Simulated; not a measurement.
# Valence band of Al₂Cu at several photon energies

Khatyrkite (Al₂Cu), tetragonal, space group I4/mcm (No. 140); a = 6.067 Å and c = 4.877 Å. An LDA calculation by the program (a plane-wave cutoff of 420 eV and 10 × 10 × 10 k-points); the density of states was taken on 16 × 16 × 16 k-points. Each shell's density of states is weighted with its atomic cross section and its angular factor (linearly polarised light, analyser at 30°) and broadened (Gaussian of 0.15 eV, Lorentzian of 0.05 eV growing by 0.05 eV per eV of depth).

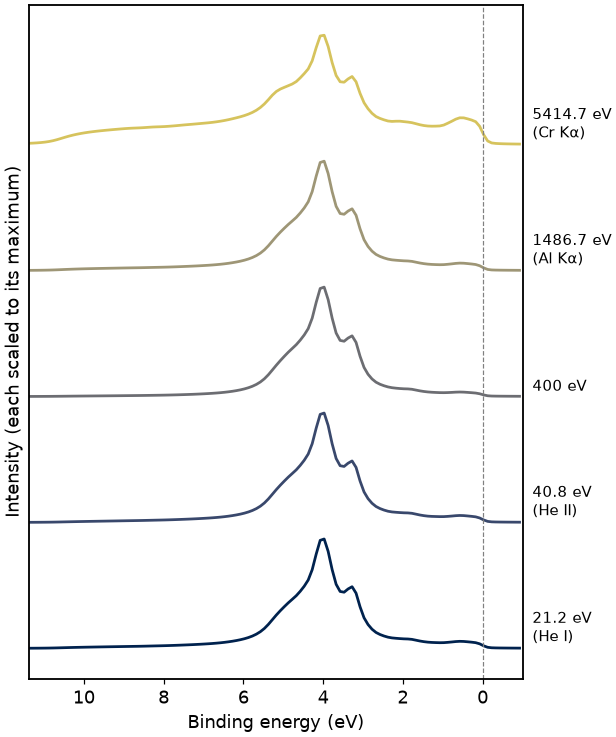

Shares of the plotted intensity:

```
    photon energy  Cu 3d (%)  Al 3s (%)  Cu 4s (%)  Al 3p (%)
   21.2 eV (He I)         87          9          1          3
  40.8 eV (He II)         87          6          0          6
           400 eV         95          3          0          2
1486.7 eV (Al Kα)         84         11          3          2
5414.7 eV (Cr Kα)         44         37         18          1
```

The strongest peak in the plot stays near 4.0 eV at every photon energy. Al 3s gives 9 % of the plotted intensity at 21.2 eV and 37 % at 5414.7 eV.

The levels are Kohn–Sham ones, so measured peaks can lie elsewhere, and satellites and background are missing.

Measured cost: 12 s on 4 threads of Intel Xeon Platinum 8488C (Sapphire Rapids), shared host (SCF, bands and DOS, LDA, Al2Cu, 6 atoms, k-mesh 10×10×10, cutoff 420 eV, dense mesh 16×16×16).
